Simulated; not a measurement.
## C$_{2}$H$_{9}$BOSi (charge −1): single-point calculation

- system: C$_{2}$H$_{9}$BOSi, charge −1, multiplicity 2
- method: UHF, mp2/pcseg-2

The geometry was changed on purpose from one at this level: PBE0-D4/def2-TZVP. Figures and captions count atoms from 1; the log counts them from 0 in places.

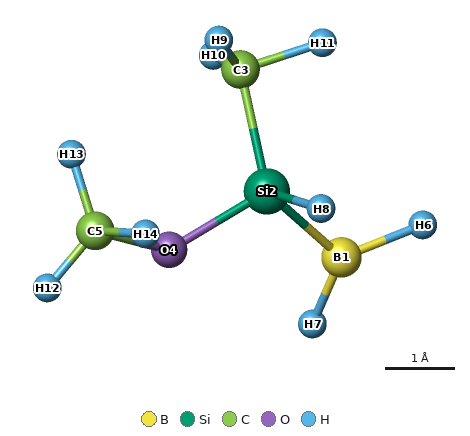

*The input geometry (ball-and-stick view, seen at a tilt; atoms are numbered from 1 in the order of the input).*

Bond lengths as drawn: B–H 1.23 to 1.32 Å, B–Si 1.89 Å, C–H 0.97 to 1.27 Å, C–O 1.54 Å, C–Si 1.82 Å, H–Si 1.64 Å and O–Si 1.69 Å.

Key numbers

```json
{"quantity": "outcome", "value": "converged"}
{"quantity": "total energy", "value": "−12796.8683 eV"}
{"quantity": "mean-field energy", "value": "−12774.1437 eV"}
{"quantity": "⟨S²⟩", "value": "0.760"}
{"quantity": "SCF solution under orbital rotations", "value": "stable"}
{"quantity": "largest force (length of the vector)", "value": "7.637 eV/Å"}
{"quantity": "hardware", "value": "4 threads of Arm Neoverse V2, 23 GiB of memory available, shared host"}
{"quantity": "wall time", "value": "21 s (CPU time 81 s)"}
{"quantity": "peak memory", "value": "1.2 GiB"}
```

The input
```yaml
crystal:
  periodic: [false, false, false]
  atoms:
    - {symbol: B, position_ang: [-0.420845, 1.508043, 1.903324]}
    - {symbol: Si, position_ang: [0.116587, 0.467280, 0.426227]}
    - {symbol: C, position_ang: [1.442900, -0.782041, 0.441414]}
    - {symbol: O, position_ang: [-1.226635, -0.166111, -0.389307]}
    - {symbol: C, position_ang: [-1.299981, -0.889514, -1.749000]}
    - {symbol: H, position_ang: [0.482067, 2.136789, 2.635684]}
    - {symbol: H, position_ang: [-1.573347, 1.485961, 2.321214]}
    - {symbol: H, position_ang: [0.541214, 1.630736, -0.648561]}
    - {symbol: H, position_ang: [1.838037, -0.997697, -0.537799]}
    - {symbol: H, position_ang: [1.269991, -1.450185, 1.127255]}
    - {symbol: H, position_ang: [2.313953, -0.053879, 1.006357]}
    - {symbol: H, position_ang: [-2.349866, -1.038656, -1.985578]}
    - {symbol: H, position_ang: [-0.518690, -1.762942, -1.760828]}
    - {symbol: H, position_ang: [-0.820495, -0.015805, -2.366146]}
basis:
  gaussian: {orbitals: pcseg-2, nuclear_model: gaussian}
total_charge: -1
magnetization: {spin_polarized: true, initial_magnetization: 1}
hamiltonian: {xc: {name: HF}}
correlation: {method: mp2}
scf: {lower_state_search: light}
output: {forces: true}
```

Run as:
```bash
dft run in.yaml --threads 4 --pin off --events-out ev --progress --plain --max-ram 10444MiB
```

Output
```
Functional definition: HF
  name "HF"
  cite "Fock, Z. Phys. 61, 126 (1930) doi:10.1007/BF01340294"
  parent pbe
  exchange = exact_x
  correlation = 0
1628 factors; integrals over basis functions are off by at most 1.0e-3 eV
mean field evaluation 1: about -12770.6904 eV, gradient 2.2e1 eV
mean field evaluation 2: about -12770.7102 eV, gradient 2.2e1 eV
mean field evaluation 4: about -12774.0540 eV, gradient 3.8e0 eV
mean field evaluation 8: about -12774.1429 eV, gradient 1.6e-1 eV
mean field -12774.14371957 eV, -469.4411230685 hartree, gradient 2.5e-6 eV, S^2 0.760426; 0 other end points of the search recorded, 0 dependent functions left out
9 core orbitals not correlated: weight in the atoms' cores, before any rotation towards them, 1.000 or more for the frozen orbitals, at most 0.000 for the correlated occupied ones
reference -12774.14371957 eV, -469.4411230685 hartree; 16, 15 occupied and 255, 256 virtual orbitals, 1628 factors
second order -22.72457646 eV of doubles, -0.00000000 eV of singles
the calculation of the forces begins
mean field evaluation 16: about -12774.1437 eV, gradient 2.5e-6 eV
Total energy: -12796.86829602 eV, -470.2762358500 hartree
Atom 0 at    -0.420845     1.508043     1.903324 Å, force     0.397528     0.888301     2.656323 eV/Å
Atom 1 at     0.116587     0.467280     0.426227 Å, force    -1.141650     2.182545    -2.508715 eV/Å
Atom 2 at     1.442900    -0.782041     0.441414 Å, force     4.135963     6.265578    -1.397651 eV/Å
Atom 3 at    -1.226635    -0.166111    -0.389307 Å, force    -1.133195    -2.204640    -1.647914 eV/Å
Atom 4 at    -1.299981    -0.889514    -1.749000 Å, force     3.976708     3.319197     1.924472 eV/Å
Atom 5 at     0.482067     2.136789     2.635684 Å, force    -1.274305    -0.868684    -1.112903 eV/Å
Atom 6 at    -1.573347     1.485961     2.321214 Å, force     0.506528     0.105755    -0.142821 eV/Å
Atom 7 at     0.541214     1.630736    -0.648561 Å, force     0.282734    -1.316870     0.464053 eV/Å
Atom 8 at     1.838037    -0.997697    -0.537799 Å, force     0.102207    -0.732302    -0.019696 eV/Å
Atom 9 at     1.269991    -1.450185     1.127255 Å, force    -0.813249    -4.391920     3.184499 eV/Å
Atom 10 at     2.313953    -0.053879     1.006357 Å, force    -2.136771    -2.013534    -1.666961 eV/Å
Atom 11 at    -2.349866    -1.038656    -1.985578 Å, force     0.369031    -0.462263     0.080320 eV/Å
Atom 12 at    -0.518690    -1.762942    -1.760828 Å, force    -2.119226     1.285351    -0.072695 eV/Å
Atom 13 at    -0.820495    -0.015805    -2.366146 Å, force    -1.152303    -2.056514     0.259689 eV/Å
Dipole moment:     0.170384    -1.264163    -1.278917 e Å
```

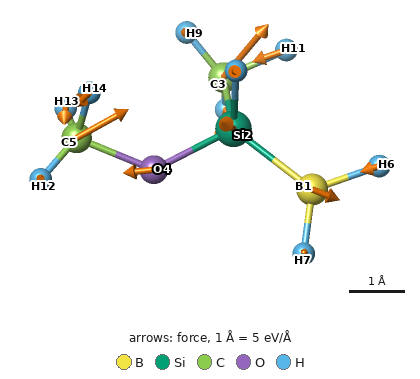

*Forces on the atoms as orange arrows (ball-and-stick view, seen at a tilt; atoms are numbered from 1 in the order of the input).*

The largest act on C3 (7.64 eV/Å); C5 (5.53 eV/Å); H10 (5.49 eV/Å); Si2 (3.52 eV/Å), among others. The geometry is not a stationary point of this energy.

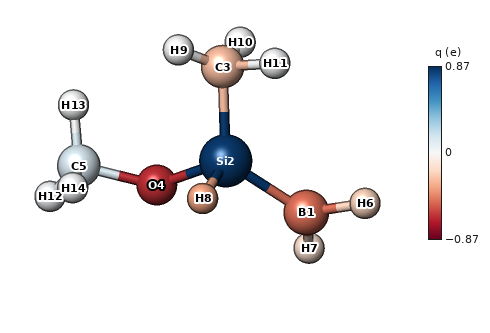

*Mulliken charges, as the colour of each atom (ball-and-stick view, seen at a tilt; atoms are numbered from 1 in the order of the input; Mulliken charges depend strongly on the basis).*

By element: B −0.48, Si +0.83, C −0.27 to +0.13, O −0.63 and H −0.34 to +0.03 e.
